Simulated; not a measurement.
# K_i (4-fold void) (−1) in a 40-atom cell of K2PtC2 (P-3m1)

How does the lattice of K2PtC2 (P-3m1) respond to K_i (4-fold void) at charge −1, and which states lie at the filling edge? The model is a cell of 40 host atoms with 1 K put in.

Method: plane-wave PAW DFT, LDA; relaxation and single points of a defect supercell at fixed charge in a uniform background.

### Step 1. Starting point

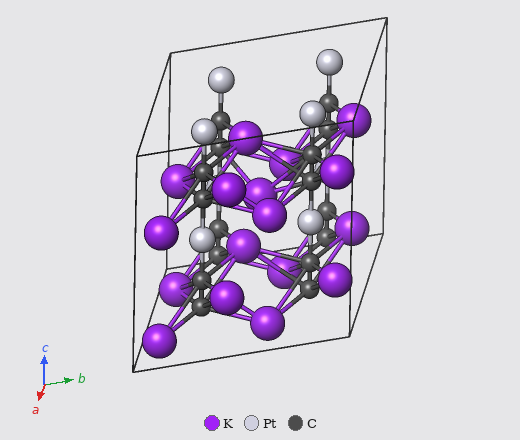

The starting structure, seen slightly off an axis (potassium purple, platinum light grey, carbon dark grey).

The cell holds 41 atoms: 17 K, 8 Pt and 16 C. Cell: a = 9.944 Å, b = 9.944 Å, c = 10.318 Å, α = 90.0°, β = 90.0°, γ = 120.0°. It derives from K2PtC2 (space group P-3m1). Nearest the centre at fractional (0.348, 0.240, 0.344): K41 at 0.00 Å, K1 at 2.44 Å, C34 at 2.45 Å, Pt33 at 2.45 Å, K2 at 2.49 Å, K7 at 2.85 Å, K21 at 2.86 Å, C40 at 3.17 Å. The cell carries charge −1.

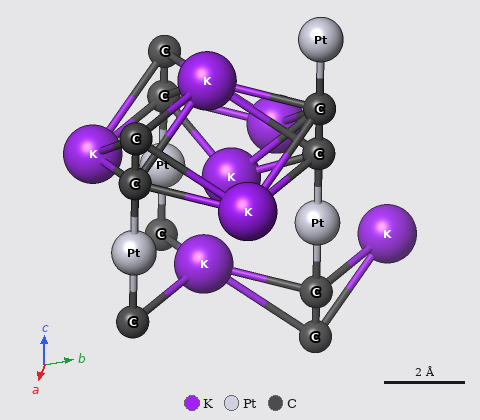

The atoms within 5 Å of the centre.

Structure file:

```xyz
41
Lattice="9.9444 0.0000 0.0000 -4.9722 8.6121 0.0000 0.0000 0.0000 10.3180" Properties=species:S:1:pos:R:3 pbc="T T T"
K     0.0000    2.8707    3.9983
K     2.4861    1.4353    1.1607
Pt    0.0000    0.0000    2.5795
C     0.0000    0.0000    4.5265
C     0.0000    0.0000    0.6325
K     0.0000    2.8707    9.1573
K     2.4861    1.4353    6.3197
Pt    0.0000    0.0000    7.7385
C     0.0000    0.0000    9.6855
C     0.0000    0.0000    5.7914
K    -2.4861    7.1767    3.9983
K     0.0000    5.7414    1.1607
Pt   -2.4861    4.3060    2.5795
C    -2.4861    4.3060    4.5265
C    -2.4861    4.3060    0.6325
K    -2.4861    7.1767    9.1573
K     0.0000    5.7414    6.3197
Pt   -2.4861    4.3060    7.7385
C    -2.4861    4.3060    9.6855
C    -2.4861    4.3060    5.7914
K     4.9722    2.8707    3.9983
K     7.4583    1.4353    1.1607
Pt    4.9722    0.0000    2.5795
C     4.9722    0.0000    4.5265
C     4.9722    0.0000    0.6325
K     4.9722    2.8707    9.1573
K     7.4583    1.4353    6.3197
Pt    4.9722    0.0000    7.7385
C     4.9722    0.0000    9.6855
C     4.9722    0.0000    5.7914
K     2.4861    7.1767    3.9983
K     4.9722    5.7414    1.1607
Pt    2.4861    4.3060    2.5795
C     2.4861    4.3060    4.5265
C     2.4861    4.3060    0.6325
K     2.4861    7.1767    9.1573
K     4.9722    5.7414    6.3197
Pt    2.4861    4.3060    7.7385
C     2.4861    4.3060    9.6855
C     2.4861    4.3060    5.7914
K     2.2621    2.0673    3.5543
```

The host's dielectric constants go in as inputs: (3.57, 3.57, 16.94) for the electrons alone, (5.69, 5.69, 25.27) with the ions, computed on the host (DFPT, LDA).

The cell's shortest repeat is 9.9 Å.

### Step 2. Relaxing the atoms, LDA

Each atom starts 0.05 Å or so off its site in a random direction. Forces are taken at one point at (¼, ¼, ¼). The cell holds 1 electron more than the neutral one, with a uniform background that keeps it neutral on the whole.

qm1.relax/input.yaml

```yaml
crystal:
  lattice:
    - [4.97218275, 3.0e-08, 0.0]
    - [-2.4860914, 4.30603656, 0.0]
    - [0.0, 0.0, 5.15899584]
  atoms:
    - { symbol: K, position: [0.33333333, 0.66666667, 0.77501362] }
    - { symbol: K, position: [0.66666667, 0.33333333, 0.22498638] }
    - { symbol: Pt, position: [0.0, 0.0, 0.5] }
    - { symbol: C, position: [0.0, 0.0, 0.87740809] }
    - { symbol: C, position: [0.0, 0.0, 0.12259191] }
  supercell: [2, 2, 2]
  defects:
    - { interstitial: { symbol: K, position: [0.347501, 0.240046, 0.344472] } }
total_charge: -1
basis:
  ecutwfc: 420
  xc_grid: 2
hamiltonian:
  xc: lda
kpoints:
  mp_grid: { grid: [1, 1, 1], shift: [0.25, 0.25, 0.25] }
scf:
  occupations: { method: fixed }
  max_iter: 100
output:
  forces: true
  charged_corrections: { epsilon: [3.57, 3.57, 16.94], static_epsilon: [5.69, 5.69, 25.27] }
relax:
  f_tol: 0.02
  max_steps: 80
  random_displacement: { amplitude: 0.05, seed: 2981 }
checkpoint:
  write: "../qm1.relax.run"
  compress: false
  write_wavefunctions: true
  write_every: 100000
```

On the command line:

```bash
$ dft run input.yaml --threads 2 --pin off --max-ram 3768MiB --backend cpu --events-out ev --progress --plain --runs-dir out
```

Numbers of over 12 decimals in the logs are rounded to 6 here.

What it wrote:

```text
[... repeated set-up lines and file paths are left out, and long positions are rounded to six places ...]
Engine: dft, aarch64-unknown-linux-gnu
Pseudopotentials: kind: paw
Pseudopotential: K, paw, valence charge 9, recommended cutoff 420 eV (normal), K.paw
Pseudopotential: Pt, paw, valence charge 18, recommended cutoff 420 eV (normal), Pt.paw
Pseudopotential: C, paw, valence charge 4, recommended cutoff 420 eV (normal), C.paw
Functional definition: SPW92
  exchange = slater_x
  correlation = pw_c
Crystal: 41 atoms, lattice volume = 883.649 Å³
Basis set: ecut = 420 eV, 17219 PW (Γ), exchange–correlation on 144×144×144 points (8 copies of the dense FFT grid, shifted against one another)
Bands: 222, of which v1, the nominal top of the filled ones, is band 181 counted from 1 (180 counted from 0)
Symmetry: 1 space group operations
k-points: 1
Non-local potential: K, projectors of the file, l = 0: 3, l = 1: 2, l = 2: 2
Non-local potential: Pt, projectors of the file, l = 0: 3, l = 1: 2, l = 2: 2, l = 3: 1
Non-local potential: C, projectors of the file, l = 0: 2, l = 1: 2, l = 2: 1
PAW form: soft (Blöchl's): semilocal exchange-correlation on the pseudo side does not see the compensation charge
PAW frozen core: K, regenerated for the run's functional, and the local potential with it (the file was generated under x = pbe(κ = 0.804, μ = 0.219515), c = pbe(β = 0.066725))
PAW frozen core: Pt, regenerated for the run's functional, and the local potential with it (the file was generated under x = pbe(κ = 0.804, μ = 0.219515), c = pbe(β = 0.066725))
PAW frozen core: C, regenerated for the run's functional, and the local potential with it (the file was generated under x = pbe(κ = 0.804, μ = 0.219515), c = pbe(β = 0.066725))
PAW one-centre angular grid: K, 110 points (default); XC on 64 Gauss nodes
PAW one-centre angular grid: Pt, 590 points (default); XC on 64 Gauss nodes
PAW one-centre angular grid: C, 110 points (default); XC on 64 Gauss nodes
Initial density: superposition of atomic densities (neutral atoms scaled as one to the charged cell's electrons: chi_scale 0, normalization atom), corrected by the library's trained network
Initial wavefunctions: pseudopotential atomic-orbital guess
Functional: x = slater, c = lda
SCF iter   1: F=—  HF=-127275.270681 eV  |F-HF|=—  |Δ(HF+E_count)|=         —  Δρ=1.60e-2  dr2=4.32e0  ethr=1.77e-3  ⟨swp⟩=5.0  Hψ=658  notcnv=0  defer=38
preconditioner: auto → Resta (q_TF=auto, 2.351 Å⁻¹)  ε∞=4.1  [insulator: Δε(μ)=0.059 eV  Ē_g=11.538 eV  n_scr=210 (ndim 8)  ℏωp=20.3 eV  f_vac=0.122  ε∞_Penn≈4.1]
SCF iter   2: F=—  HF=-127274.395044 eV  |F-HF|=—  |Δ(HF+E_count)|=   8.76e-1  Δρ=6.62e-3  dr2=6.07e-1  ethr=1.19e-3  ⟨swp⟩=2.0  Hψ=313  notcnv=0  defer=39
SCF iter   3: F=—  HF=-127274.300721 eV  |F-HF|=—  |Δ(HF+E_count)|=   9.43e-2  Δρ=3.10e-3  dr2=2.26e-1  ethr=1.68e-4  ⟨swp⟩=2.0  Hψ=260  notcnv=0  defer=39
SCF iter   4: F=—  HF=-127274.340951 eV  |F-HF|=—  |Δ(HF+E_count)|=   4.02e-2  Δρ=4.27e-3  dr2=9.77e-1  ethr=6.26e-5  ⟨swp⟩=2.0  Hψ=270  notcnv=0  defer=39  recentre
SCF iter   5: F=—  HF=-127274.273642 eV  |F-HF|=—  |Δ(HF+E_count)|=   6.73e-2  Δρ=1.56e-3  dr2=8.24e-2  ethr=6.26e-5  ⟨swp⟩=3.0  Hψ=229  notcnv=0  defer=39
SCF iter   6: F=—  HF=-127274.270623 eV  |F-HF|=—  |Δ(HF+E_count)|=   3.02e-3  Δρ=1.22e-3  dr2=7.23e-2  ethr=2.28e-5  ⟨swp⟩=2.0  Hψ=186  notcnv=0  defer=39
SCF iter   7: F=—  HF=-127274.269139 eV  |F-HF|=—  |Δ(HF+E_count)|=   1.48e-3  Δρ=6.19e-4  dr2=1.89e-2  ethr=2.00e-5  ⟨swp⟩=2.0  Hψ=186  notcnv=0  defer=38
SCF iter   8: F=—  HF=-127274.269004 eV  |F-HF|=—  |Δ(HF+E_count)|=   1.35e-4  Δρ=4.89e-4  dr2=1.26e-2  ethr=5.21e-6  ⟨swp⟩=1.0  Hψ=185  notcnv=0  defer=38
SCF iter   9: F=—  HF=-127274.268737 eV  |F-HF|=—  |Δ(HF+E_count)|=   2.67e-4  Δρ=1.58e-4  dr2=1.18e-3  ethr=3.49e-6  ⟨swp⟩=1.0  Hψ=185  notcnv=0  defer=37
SCF iter  10: F=—  HF=-127274.268643 eV  |F-HF|=—  |Δ(HF+E_count)|=   9.41e-5  Δρ=5.66e-5  dr2=1.60e-4  ethr=3.25e-7  ⟨swp⟩=2.0  Hψ=247  notcnv=0  defer=37
SCF iter  11: F=—  HF=-127274.268646 eV  |F-HF|=—  |Δ(HF+E_count)|=   2.47e-6  Δρ=4.12e-5  dr2=9.59e-5  ethr=4.41e-8  ⟨swp⟩=2.0  Hψ=229  notcnv=0  defer=37
SCF iter  12: F=-127274.268644 eV  HF=-127274.268644 eV  |F-HF|=3.90e-7  |Δ(HF+E_count)|=   1.50e-6  Δρ=6.89e-6  dr2=9.11e-7  ethr=2.76e-9  ⟨swp⟩=3.0  Hψ=657  notcnv=0
SCF 1 converged in 12 iterations: F = -127274.268644 eV  dr2 = 9.11e-7
  greatest PAW one-centre occupation: 1.000 electrons in one spin orbital (limit 2), on the Pt atom at site 32 (counted from 0), in its partial waves of l = 0
relax step   1: F+E_penalty+E_count = -127274.26864366 eV  Δ(F+E_penalty+E_count) = +0.000e0 eV  max|allowed force component| = 4.291e0 eV/Å  Δτ_max = 0.0000 Å  (12 SCF iters, dr2 threshold 1.00e-5 eV, accepted)
[... the SCF cycles and remarks between the steps are left out from here to the last step ...]
relax step   2: F+E_penalty+E_count = -127276.06247321 eV  Δ(F+E_penalty+E_count) = -1.794e0 eV  max|allowed force component| = 1.603e0 eV/Å  Δτ_max = 0.1916 Å  (9 SCF iters, dr2 threshold 1.00e-4 eV, accepted)
relax step   3: F+E_penalty+E_count = -127276.69154164 eV  Δ(F+E_penalty+E_count) = -6.291e-1 eV  max|allowed force component| = 6.427e-1 eV/Å  Δτ_max = 0.1948 Å  (9 SCF iters, dr2 threshold 1.00e-4 eV, accepted)
relax step   4: F+E_penalty+E_count = -127276.95375967 eV  Δ(F+E_penalty+E_count) = -2.622e-1 eV  max|allowed force component| = 2.725e-1 eV/Å  Δτ_max = 0.2000 Å  (8 SCF iters, dr2 threshold 5.77e-5 eV, accepted)
relax step   5: F+E_penalty+E_count = -127277.00415534 eV  Δ(F+E_penalty+E_count) = -5.040e-2 eV  max|allowed force component| = 7.967e-2 eV/Å  Δτ_max = 0.2000 Å  (9 SCF iters, dr2 threshold 1.19e-5 eV, accepted)
relax step   6: F+E_penalty+E_count = -127277.01191139 eV  Δ(F+E_penalty+E_count) = -7.756e-3 eV  max|allowed force component| = 5.819e-2 eV/Å  Δτ_max = 0.0647 Å  (10 SCF iters, dr2 threshold 5.43e-7 eV, accepted)
relax step   7: F+E_penalty+E_count = -127277.01461012 eV  Δ(F+E_penalty+E_count) = -2.699e-3 eV  max|allowed force component| = 3.161e-2 eV/Å  Δτ_max = 0.0582 Å  (10 SCF iters, accepted)
relax step   8: F+E_penalty+E_count = -127277.01453685 eV  Δ(F+E_penalty+E_count) = +7.327e-5 eV  max|allowed force component| = 2.607e-2 eV/Å  Δτ_max = 0.0350 Å  (11 SCF iters, rejected (line search))
SCF iter   1: F=—  HF=-127277.028550 eV  |F-HF|=—  |Δ(HF+E_count)|=         —  Δρ=2.58e-3  dr2=3.94e-2  ethr=1.04e-4  ⟨swp⟩=5.0  Hψ=454  notcnv=0  defer=39
SCF iter   2: F=—  HF=-127277.018092 eV  |F-HF|=—  |Δ(HF+E_count)|=   1.05e-2  Δρ=1.23e-3  dr2=6.65e-3  ethr=1.09e-5  ⟨swp⟩=2.0  Hψ=313  notcnv=0  defer=39
SCF iter   3: F=—  HF=-127277.016826 eV  |F-HF|=—  |Δ(HF+E_count)|=   1.27e-3  Δρ=5.52e-4  dr2=7.02e-3  ethr=1.84e-6  ⟨swp⟩=2.0  Hψ=317  notcnv=0  defer=39
SCF iter   4: F=—  HF=-127277.016439 eV  |F-HF|=—  |Δ(HF+E_count)|=   3.87e-4  Δρ=3.02e-4  dr2=3.28e-3  ethr=1.84e-6  ⟨swp⟩=2.0  Hψ=217  notcnv=0  defer=38
SCF iter   5: F=—  HF=-127277.016256 eV  |F-HF|=—  |Δ(HF+E_count)|=   1.83e-4  Δρ=1.31e-4  dr2=5.75e-4  ethr=9.07e-7  ⟨swp⟩=2.0  Hψ=186  notcnv=0  defer=37
SCF iter   6: F=—  HF=-127277.016219 eV  |F-HF|=—  |Δ(HF+E_count)|=   3.65e-5  Δρ=5.52e-5  dr2=5.82e-5  ethr=1.59e-7  ⟨swp⟩=2.0  Hψ=186  notcnv=0  defer=37
SCF iter   7: F=—  HF=-127277.016091 eV  |F-HF|=—  |Δ(HF+E_count)|=   1.29e-4  Δρ=2.42e-5  dr2=9.20e-6  ethr=1.61e-8  ⟨swp⟩=2.0  Hψ=223  notcnv=0  defer=37
SCF iter   8: F=—  HF=-127277.016090 eV  |F-HF|=—  |Δ(HF+E_count)|=   7.86e-7  Δρ=8.96e-6  dr2=1.38e-6  ethr=2.54e-9  ⟨swp⟩=2.0  Hψ=254  notcnv=0  defer=37
SCF iter   9: F=—  HF=-127277.016090 eV  |F-HF|=—  |Δ(HF+E_count)|=   1.32e-8  Δρ=2.88e-6  dr2=1.35e-7  ethr=3.80e-10  ⟨swp⟩=2.0  Hψ=258  notcnv=0  defer=37
SCF iter  10: F=-127277.016090 eV  HF=-127277.016090 eV  |F-HF|=3.56e-8  |Δ(HF+E_count)|=   2.37e-8  Δρ=1.73e-6  dr2=5.18e-8  ethr=2.76e-11  ⟨swp⟩=4.0  Hψ=649  notcnv=0
SCF 9 converged in 10 iterations: F = -127277.016090 eV  dr2 = 5.18e-8
relax step   9: F+E_penalty+E_count = -127277.01608989 eV  Δ(F+E_penalty+E_count) = -1.480e-3 eV  max|allowed force component| = 1.148e-2 eV/Å  Δτ_max = 0.0175 Å  (10 SCF iters, accepted)
NSCF: frozen V_eff on 1 k-points
the band table was solved once a step of the walk had ended and its energy, with any forces and stress, was formed, with the checks that follow a solve (989 applications of the Hamiltonian). They found nothing against the state; [...]
SCF converged after 10 iterations
Free energy (F): -127277.016090 eV
Harris-Foulkes:  -127277.016090 eV  (|F-HF|=3.56e-8)
Internal energy: -127277.016090 eV  (E = F + TS)
E sigma→0 (E₀):  -127277.016090 eV
Fermi energy:    7.980820 eV
--- Per-component energies (eV) ---
  E_band       = -4751.616368
  E_kinetic    = 10870.964413
  E_local      = -35498.491559  (includes V_loc(G=0)·N_el)
  E_nonlocal   = 2379.624972
  E_hartree    = 13331.930430
  E_xc         = -5112.248423
  E_vxc        = -6157.309942  (∫ρ·V_xc dr)
  E_paw        = -87518.686795  (= ΣΔE_a)
  E_vpaw       = -3010.270024  (= ΣTr[D̂ρ^β])
  E_aug_tail   = 0.001551  (compensation charges beyond the density's cutoff)
  E_ewald      = -25739.204454
  E_core_change = 9.093775  (= ΣΔE_core)
  E_smearing   = -0.000000  (= −TS)
  E_closure    = -0.000000  (closes the sum)
  E_deformation_potential = -13.830155  (in the stress; not in F)
  Σ components = -127277.016090   (vs F -127277.016090, Δ=0.00e0)
--- Forces (eV/Å), atoms counted from 1 ---
  atom   1  K      0.00073695    -0.00454657    -0.00137858
  atom   2  K      0.00209122    -0.00284624     0.00204986
  atom   3  Pt     0.00449425     0.00851261     0.00024065
  atom   4  C      0.00305456     0.00233146     0.00162080
  [... 2 atoms left out ...]
  atom   7  K     -0.00055434    -0.00515199    -0.00203715
  [... 13 atoms left out ...]
  atom  21  K     -0.00063240    -0.00414437    -0.00284510
  [... 11 atoms left out ...]
  atom  33  Pt    -0.00172493    -0.00036268    -0.00153433
  atom  34  C      0.00346324     0.00122438     0.00379619
  [... 5 atoms left out ...]
  atom  40  C     -0.00573512     0.00095924    -0.00667196
  atom  41  K     -0.00041259    -0.00499089    -0.00253508
  max |Σ_I F_I| component: 5.19e-5 eV/Å
--- Charged-cell corrections in eV (Makov–Payne, q = -1.000 e, ε = [5.690, 5.690, 25.270]) ---
  F (periodic)     = -127277.016090  (uncorrected; the corrections below are reported, never added to it)
  E_corr1          = +0.196311  (monopole, q²α_M/2ε̄L, of the cell on which ε is isotropic)
  F Makov-Payne    = -127276.819779  (F + E_corr1; no measured alignment; for a localised charge, not one spread in a band: unchecked)
  no potential alignment in this run, which stands beside a crystal: run the host's input off dft write-host-input, and read the two finished runs by dft place-levels (neither reads a slab, a wire or a sheet, whose cell leaves a vacuum)
--- Band table (eV) ---
  k-point 0: bands = ["-91.0213", "-91.0198", "-91.0156", "-91.0139", [... 214 left out ...] "11.9007", "11.9386", "11.9748", "11.9937"]
--- Relaxed structure (9 steps of the walk, 8 accepted, 0 SCFs on fresh bases) ---
  F+E_penalty+E_count = -127277.01608989 eV   max|allowed force component| = 1.148e-2 eV/Å
  atoms:
    - { symbol: K, position: [0.160416, 0.345861, 0.397888] }
    - { symbol: K, position: [0.332701, 0.169061, 0.052877] }
    - { symbol: Pt, position: [0.001931, 0.003408, 0.249966] }
    - { symbol: C, position: [0.004187, 0.005178, 0.438821] }
    [... 2 atoms left out ...]
    - { symbol: K, position: [0.330765, 0.172204, 0.660451] }
    [... 13 atoms left out ...]
    - { symbol: K, position: [0.687815, 0.343516, 0.400850] }
    [... 11 atoms left out ...]
    - { symbol: Pt, position: [0.501812, 0.498659, 0.247696] }
    - { symbol: C, position: [0.502313, 0.498463, 0.436430] }
    [... 5 atoms left out ...]
    - { symbol: C, position: [0.502971, 0.497349, 0.559880] }
    - { symbol: K, position: [0.333762, 0.169191, 0.366921] }
```

Wall time 2.3 min (2 threads of Arm Neoverse V2, shared host); peak memory 1.3 GiB.

Step by step:

```tsv
step	energy less that of the first step (eV)	largest force component (eV/Å)
1	0.0000	4.2909
2	-1.7938	1.6032
3	-2.4229	0.6427
4	-2.6851	0.2725
5	-2.7355	0.0797
6	-2.7433	0.0582
7	-2.7460	0.0316
8	-2.7459	0.0261
9	-2.7474	0.0115
```

Relaxation step 8 was tried and not accepted.

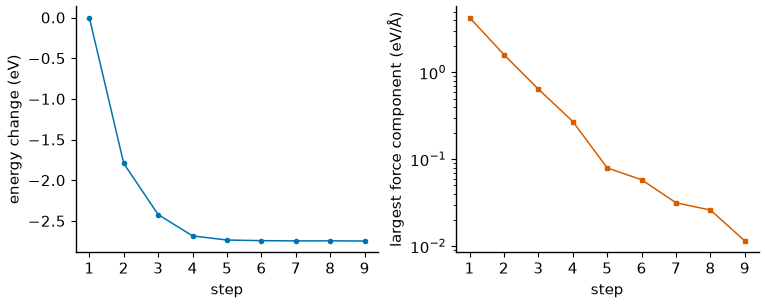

Energy and largest force along the relaxation.

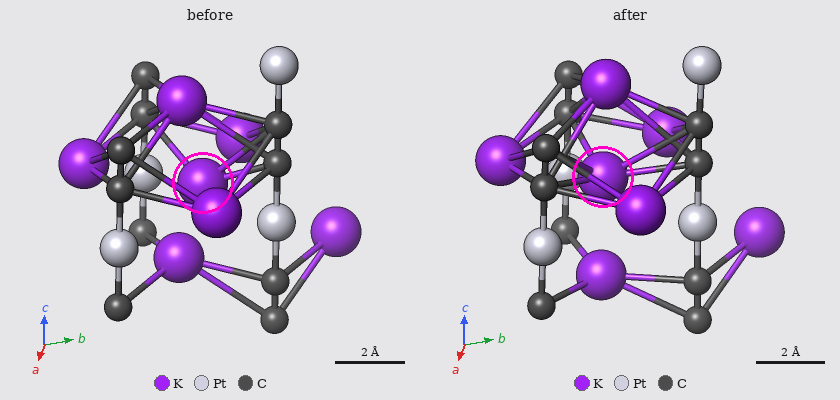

Before and after: the atoms that start within 5 Å of the centre. K41, which moves most, is ringed if it is among them.

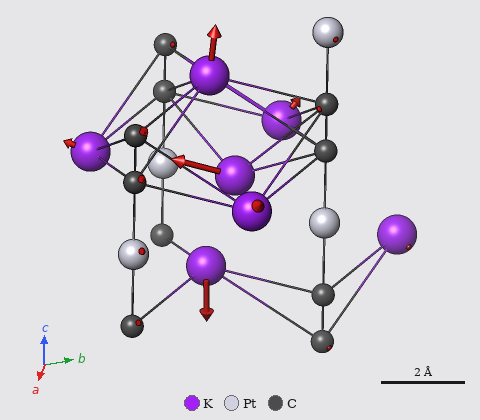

Displacements in the relaxation from the typed sites near the centre, exaggerated, the mean shift taken out; the longest in the cell stands for 0.70 Å.

The atoms that moved most (Å, from the sites as typed, ahead of the random displacement, the mean shift of all atoms taken out):

```tsv
atom	dx	dy	dz	length
K41	0.214	-0.618	0.237	0.695
K2	-0.020	0.013	-0.610	0.611
K7	-0.055	0.040	0.500	0.504
K21	0.158	0.080	0.143	0.227
K1	-0.126	0.100	0.112	0.196
K11	0.003	-0.163	0.060	0.174
C30	-0.119	0.067	-0.003	0.137
K26	0.085	0.057	0.084	0.132
```

The largest force component ends at 0.0115 eV/Å, within the tolerance of 0.02 eV/Å. The energy fell by 2.75 eV, counted from the randomly displaced start.

Neighbours of K41 at the end:

```tsv
atom	distance (Å)
C24	2.880
C34	2.925
C4	2.934
K7	3.029
K1	3.031
K11	3.060
Pt23	3.065
K21	3.069
Pt33	3.093
Pt3	3.102
```

(Part 1 of 2 ends here.)

[Logs are printed without paths, hosts, clocks, repeated set-up lines and the standing remarks that a program may print on its own settings, such as how far it seeks lower states.]

[Hosts, paths, dates, database ids (printed as entryN), source tags and the programs' standing remarks are cut or masked in the printed files.]

[A defect's name tells the site on which it was built; relaxed atoms can leave that site.]

[For some hosts the program warned that the k-mesh of the response run may be too coarse for force constants and the static dielectric constant; such warnings are not shown here.]
